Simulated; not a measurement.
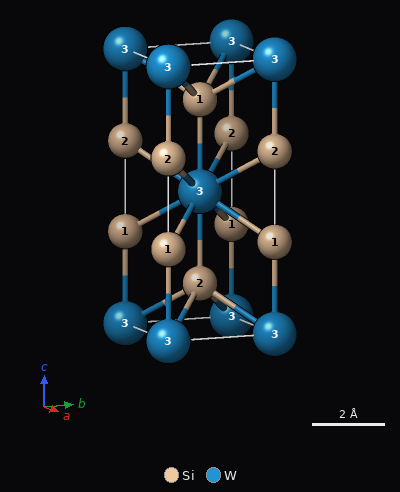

The input geometry (ball-and-stick view of the cell 2 times as large as that of the calculation, set on its symmetry axes, seen slightly off an axis; atoms are numbered from 1 in the order of the input). An atom can appear more than once, as a periodic image.

Run report: WSi2, single-point calculation

System: WSi2 (I4/mmm, 3 atoms in the cell).
Method: DFT, r2SCAN, plane waves, PAW, no spin polarisation.

The structure derives from an entry of the Crystallography Open Database. Figures and captions count atoms from 1; the log counts them from 0 in places.

Output
```
Engine: dft, aarch64-unknown-linux-gnu
Pseudopotentials: kind: paw
Pseudopotential: Si, paw, valence charge 4, recommended cutoff 500 eV (meta_gga), Si.paw
Pseudopotential: W, paw, valence charge 14, recommended cutoff 500 eV (meta_gga), W.paw
Functional definition: r2SCAN
  parameter k0 = 0.174
  parameter k1 = 0.065
  parameter a1 = 4.9479
  exchange = r2scan_x(k0 = k0, k1 = k1, a1 = a1)
  correlation = r2scan_c
Crystal: 3 atoms, lattice volume = 40.246 Å³
Basis set: ecut = 500 eV, 1023 PW (Γ), exchange–correlation on 240×240×240 points (64 copies of the dense FFT grid, shifted against one another)
Bands: 15, of which v1, the nominal top of the filled ones, is band 11 counted from 1 (10 counted from 0)
Symmetry: 16 space group operations
Space group: I4/mmm (ITA 139), of the structure as read, at distance tolerance 3.4e-5 Å
k-points: 244 of 2744
Non-local potential: Si, projectors of the file, l = 0: 2, l = 1: 2, l = 2: 2
Non-local potential: W, projectors of the file, l = 0: 3, l = 1: 2, l = 2: 2, l = 3: 1
PAW form: soft (Blöchl's): semilocal exchange-correlation on the pseudo side does not see the compensation charge
PAW frozen core: Si, regenerated for the run's functional (the file was generated under x = pbe(κ = 0.804, μ = 0.2195149727645171), c = pbe(β = 0.06672455060314922))
PAW frozen core: W, regenerated for the run's functional (the file was generated under x = pbe(κ = 0.804, μ = 0.2195149727645171), c = pbe(β = 0.06672455060314922))
PAW one-centre angular grid: Si, 302 points (default); XC on 160 Gauss nodes
PAW one-centre angular grid: W, 590 points (default); XC on 160 Gauss nodes
Initial density: superposition of atomic densities (neutral atoms: chi_scale 0, normalization atom), corrected by the library's trained network
Initial wavefunctions: pseudopotential atomic-orbital guess
Functional: x = r2scan, c = r2scan; τ floored in thin density (d = 2e-4 eV/Å³)
SCF iter   1: F=—  HF=-11676.315837 eV  |F-HF|=—  |Δ(HF+E_count)|=         —  Δρ=9.59e-3  dr2=5.50e-2  dr2_τ=8.60e-2  ethr=1.77e-3  ⟨swp⟩=5.9  Hψ=21867  notcnv=0
preconditioner: auto → none  [insulator: Δε(μ)=0.108 eV  Ē_g=8.649 eV  σ=0.050 eV  W_gap=0.73  n_scr=10 (ndim 8)  ℏωp=21.9 eV  f_vac=0.000  D(μ)=0.11/eV (n_scr^D=0)  ε∞_Penn≈7.4]
SCF iter   2: F=—  HF=-11676.376691 eV  |F-HF|=—  |Δ(HF+E_count)|=   6.09e-2  Δρ=7.16e-3  dr2=4.02e-2  dr2_τ=5.12e-3  ethr=2.50e-4  ⟨swp⟩=2.6  Hψ=8460  notcnv=0  defer=6
SCF iter   3: F=—  HF=-11676.368297 eV  |F-HF|=—  |Δ(HF+E_count)|=   8.39e-3  Δρ=3.00e-3  dr2=1.86e-3  dr2_τ=1.32e-4  ethr=1.83e-4  ⟨swp⟩=2.2  Hψ=5918  notcnv=0  defer=6
SCF iter   4: F=—  HF=-11676.369116 eV  |F-HF|=—  |Δ(HF+E_count)|=   8.19e-4  Δρ=4.25e-4  dr2=7.48e-5  dr2_τ=2.17e-5  ethr=8.46e-6  ⟨swp⟩=2.6  Hψ=6478  notcnv=0  defer=6
SCF iter   5: F=—  HF=-11676.369105 eV  |F-HF|=—  |Δ(HF+E_count)|=   1.16e-5  Δρ=1.16e-4  dr2=4.04e-6  dr2_τ=6.33e-7  ethr=3.40e-7  ⟨swp⟩=2.2  Hψ=5339  notcnv=0  defer=6
SCF iter   6: F=—  HF=-11676.369105 eV  |F-HF|=—  |Δ(HF+E_count)|=   5.25e-8  Δρ=4.25e-5  dr2=5.78e-7  dr2_τ=4.79e-8  ethr=1.84e-8  ⟨swp⟩=2.5  Hψ=6074  notcnv=0  defer=6
SCF iter   7: F=-11676.369105 eV  HF=-11676.369105 eV  |F-HF|=1.83e-8  |Δ(HF+E_count)|=   3.97e-7  Δρ=8.00e-6  dr2=1.59e-8  dr2_τ=9.65e-10  ethr=4.55e-10  ⟨swp⟩=10.3  Hψ=27103  notcnv=0
SCF 1 converged in 7 iterations: F = -11676.369105 eV  dr2 = 1.59e-8
  greatest PAW one-centre occupation: 0.999 electrons in one spin orbital (limit 2), on the W atom at site 2 (counted from 0), in its partial waves of l = 0
```

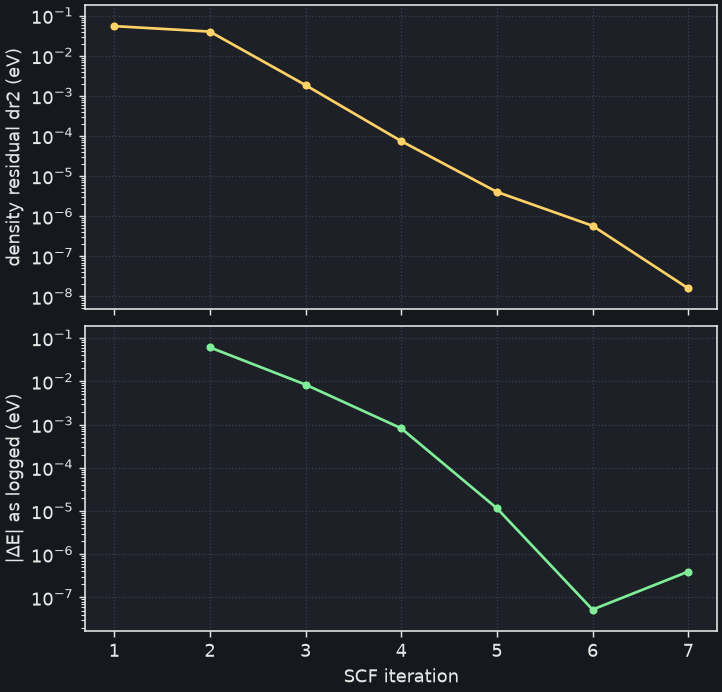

Convergence of the self-consistent field: density residual dr2 and size of the energy change against the SCF iteration. The residual falls at every step.

```
SCF converged after 7 iterations
Free energy (F): -11676.369105 eV
Harris-Foulkes:  -11676.369105 eV  (|F-HF|=1.83e-8)
Internal energy: -11676.368974 eV  (E = F + TS)
E sigma→0 (E₀):  -11676.369040 eV
Entropy (-TS):   -0.000131 eV (-0.044 meV/atom)
Fermi energy:    16.821271 eV
--- Per-component energies (eV) ---
  E_band       = -94.660115
  E_kinetic    = 542.738022
  E_local      = -943.451318  (includes V_loc(G=0)·N_el)
  E_nonlocal   = 49.254748
  E_hartree    = 372.457117
  E_xc         = -356.792046
  E_vxc        = -367.140046  (∫ρ·V_xc dr)
  E_paw        = -9632.568743  (= ΣΔE_a)
  E_vpaw       = -139.019934  (= ΣTr[D̂ρ^β])
  E_aug_tail   = -0.000000  (compensation charges beyond the density's cutoff)
  E_vtau       = 18.041545  (kinetic-family band-sum trace: ∫τ·v_τ [+ j·A + Jᵃ·Aᵃ] dr)
  E_ewald      = -1707.265938
  E_core_change = -0.740815  (= ΣΔE_core)
  E_smearing   = -0.000131  (= −TS)
  E_closure    = 0.000000  (closes the sum)
  Σ components = -11676.369105   (vs F -11676.369105, Δ=0.00e0)
--- Forces (eV/Å), atoms counted from 1 ---
  atom   1  Si     0.00000000     0.00000000     0.00289225
  atom   2  Si     0.00000000    -0.00000000    -0.00289225
  atom   3  W      0.00000000     0.00000000     0.00000000
  max |Σ_I F_I| component: 1.39e-17 eV/Å
--- Stress (GPa, compression-positive) ---
       -0.004931      -0.000000      -0.000000
       -0.000000      -0.004931       0.000000
        0.000000       0.000000       0.007851
  P = ⅓ Tr σ = -0.0007 GPa (-0.007 kbar)
--- Band table (eV; the first three rows and the last of 244) ---
  k-point 0: bands = ["-58.8656", "-22.5437", "-22.5112", "-22.5112", "1.9146", "9.5436", "12.9778", "13.3892", "13.7434", "13.7434", "17.3900", "19.8456", "19.9458", "19.9980", "19.9980"]
  k-point 1: bands = ["-58.8648", "-22.5415", "-22.5228", "-22.5212", "2.0900", "9.7001", "12.4112", "13.3070", "13.4173", "14.3206", "16.5503", "19.6129", "20.1392", "20.1960", "20.4525"]
  k-point 2: bands = ["-58.8623", "-22.5544", "-22.5494", "-22.5351", "2.6032", "10.1175", "11.7393", "12.3665", "13.5156", "14.8619", "14.9765", "19.4834", "20.4776", "20.5553", "21.2030"]
  k-point 243: bands = ["-58.8654", "-22.5647", "-22.5127", "-22.5127", "4.3554", "5.1280", "12.8206", "14.1212", "15.8437", "15.8437", "16.2598", "16.2598", "17.5815", "21.7265", "22.3826"]
```

File v_z.tsv
```
# z_ang	v_es[eV]	v_tot[eV]
# format = dft-planar-average/11
# xc	r2scan
# density_cutoff_ev	6000
# datasets	Si=:simpson_from_first_knot:soft:shift=0	W=:simpson_from_first_knot:soft:shift=0
# lattice	-1.605770598	1.605770598	3.902051942
# lattice	1.605770598	-1.605770598	3.902051942
# lattice	1.605770598	1.605770598	-3.902051942
# sites	3
# site	14	0.000000000	0.000000000	2.613148184
# site	14	0.000000000	0.000000000	5.190955700
# site	74	0.000000000	0.000000000	0.000000000
0.000000	-4.967254e0	-2.065811e1
0.075246	-4.910851e0	-2.058886e1
0.150492	-4.742154e0	-2.038502e1
0.225738	-4.462712e0	-2.005168e1
0.300984	-4.075126e0	-1.958908e1
0.376230	-3.583072e0	-1.900031e1
0.451475	-2.991300e0	-1.829539e1
0.526721	-2.305610e0	-1.747864e1
0.601967	-1.532798e0	-1.654285e1
0.677213	-6.805954e-1	-1.549002e1
0.752459	2.423805e-1	-1.434887e1
0.827705	1.226620e0	-1.315327e1
0.902951	2.261639e0	-1.190884e1
0.978197	3.335816e0	-1.060295e1
1.053443	4.436178e0	-9.247815e0
1.128689	5.548223e0	-7.888931e0
1.203935	6.655881e0	-6.562297e0
1.279180	7.741757e0	-5.267033e0
1.354426	8.787764e0	-3.997463e0
1.429672	9.776184e0	-2.783881e0
1.504918	1.069108e1	-1.677259e0
1.580164	1.151983e1	-7.013942e-1
1.655410	1.225436e1	1.568987e-1
1.730656	1.289171e1	9.129909e-1
1.805902	1.343346e1	1.562999e0
1.881148	1.388399e1	2.100392e0
1.956394	1.424812e1	2.532256e0
2.031640	1.452897e1	2.868196e0
2.106885	1.472770e1	3.107163e0
2.182131	1.484541e1	3.246207e0
2.257377	1.488425e1	3.290909e0
2.332623	1.484541e1	3.246207e0
2.407869	1.472770e1	3.107163e0
2.483115	1.452897e1	2.868196e0
2.558361	1.424812e1	2.532256e0
2.633607	1.388399e1	2.100392e0
2.708853	1.343346e1	1.562999e0
2.784099	1.289171e1	9.129909e-1
2.859344	1.225436e1	1.568987e-1
2.934590	1.151983e1	-7.013942e-1
3.009836	1.069108e1	-1.677259e0
3.085082	9.776184e0	-2.783881e0
3.160328	8.787764e0	-3.997463e0
3.235574	7.741757e0	-5.267033e0
3.310820	6.655881e0	-6.562297e0
3.386066	5.548223e0	-7.888931e0
3.461312	4.436178e0	-9.247815e0
3.536558	3.335816e0	-1.060295e1
3.611804	2.261639e0	-1.190884e1
3.687049	1.226620e0	-1.315327e1
3.762295	2.423805e-1	-1.434887e1
3.837541	-6.805954e-1	-1.549002e1
3.912787	-1.532798e0	-1.654285e1
3.988033	-2.305610e0	-1.747864e1
4.063279	-2.991300e0	-1.829539e1
4.138525	-3.583072e0	-1.900031e1
4.213771	-4.075126e0	-1.958908e1
4.289017	-4.462712e0	-2.005168e1
4.364263	-4.742154e0	-2.038502e1
4.439509	-4.910851e0	-2.058886e1
```

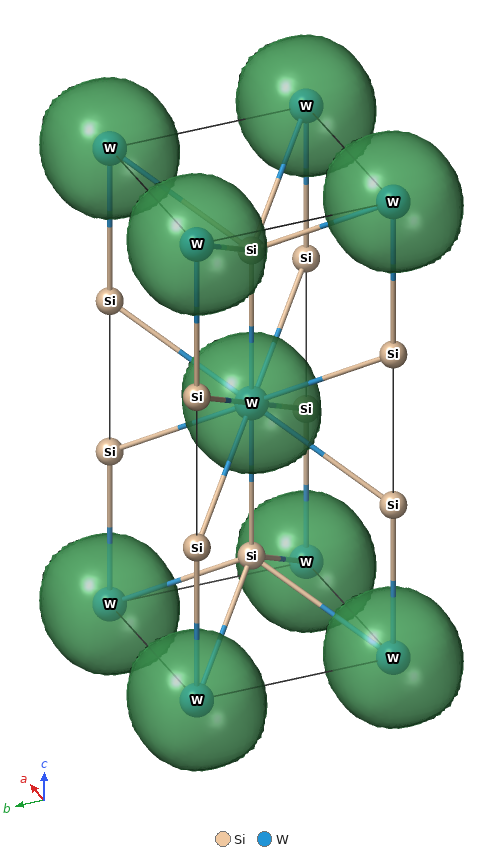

Isosurface of the valence electron density at 0.6 e/Å³ (green), seen at an oblique angle. Sticks mark near contacts. The outline is the cell set on symmetry axes. At this value the density breaks into separate islands; it holds about 45 % of the electrons treated as valence (semicore included). It is pinched off along the Si–W (2.61 Å) contacts. On the grid the lowest density along these lines, outside the cores, is 0.42 e/Å³ (Si–W, 2.61 Å). Core electrons are frozen (PAW), so the fields are smoothed inside the atomic spheres.

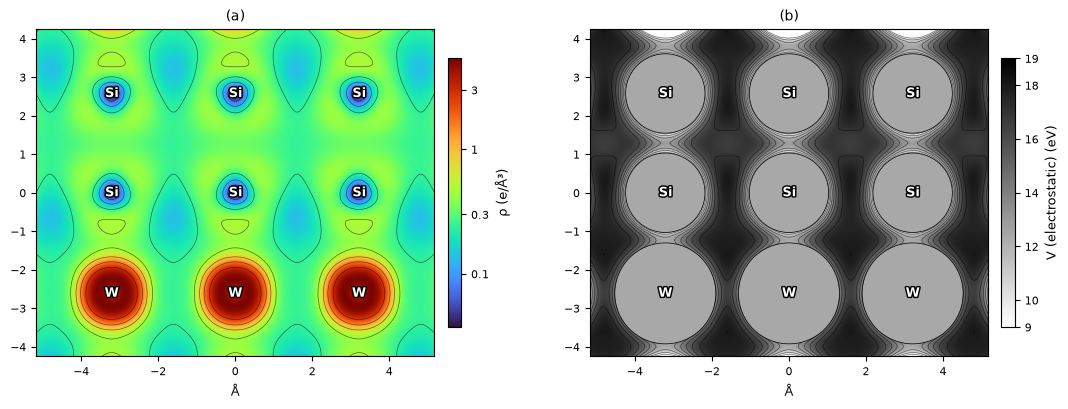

(a) valence pseudo-density; (b) electrostatic potential energy of an electron on the (100) plane of the conventional cell. Grey discs, where drawn, cover atomic cores. Atoms in the plane: Si and W. Si–W (2.61 Å): the density is about 0.42 e/Å³ at the midpoint. Away from the nuclei the density in this plane falls to 0.14 e/Å³ at its lowest. Outside the cores the potential energy rises away from the atoms and is highest about 1.6 Å from the nearest atoms; outside the discs it spans about 8 eV, and its zero is arbitrary.

The run was set up as follows.

Input
```yaml
crystal:
  lattice:
    - [-1.6057705977, 1.6057705977, 3.9020519423]
    - [1.6057705977, -1.6057705977, 3.9020519423]
    - [1.6057705977, 1.6057705977, -3.9020519423]
  atoms:
    - { symbol: Si, position: [0.3348428241, 0.3348428241, 0.0] }
    - { symbol: Si, position: [0.6651571759, 0.6651571759, 0.0] }
    - { symbol: W, position: [0.0, 0.0, 0.0] }
basis:
  ecutwfc: 500
  ecutrho_ratio: 12
kpoints:
  mp_grid: { grid: [14, 14, 14] }
hamiltonian:
  xc: r2scan
scf:
  occupations: { method: gaussian, width: 0.05 }
output:
  forces: true
  stress: true
  write_density: true
  write_potential: true
  elf: true
  volumetric_format: npy
```

Launched with:
```bash
dft run input.yaml --threads 4 --pin off --max-ram 7168MiB --backend cpu --events-out ev --progress --plain --runs-dir out
```

Results in brief

| quantity | value |
| --- | --- |
| outcome | converged |
| space group (tolerance 0.01 Å) | I4/mmm (139) |
| electrons treated | 22 |
| free energy | −11676.3691 eV |
| Fermi energy | 16.821 eV |
| pressure | 0.00 GPa |
| largest force (length of the vector) | 0.003 eV/Å |
| hardware | 4 threads of Arm Neoverse V2, 24 GiB of memory available, shared host |
| wall time | 10 s (CPU time 39 s) |
| peak memory | 1.5 GiB |

Settings chosen away from the usual ones: basis.ecutrho_ratio = 12. Spin–orbit coupling is left out, which matters for W.
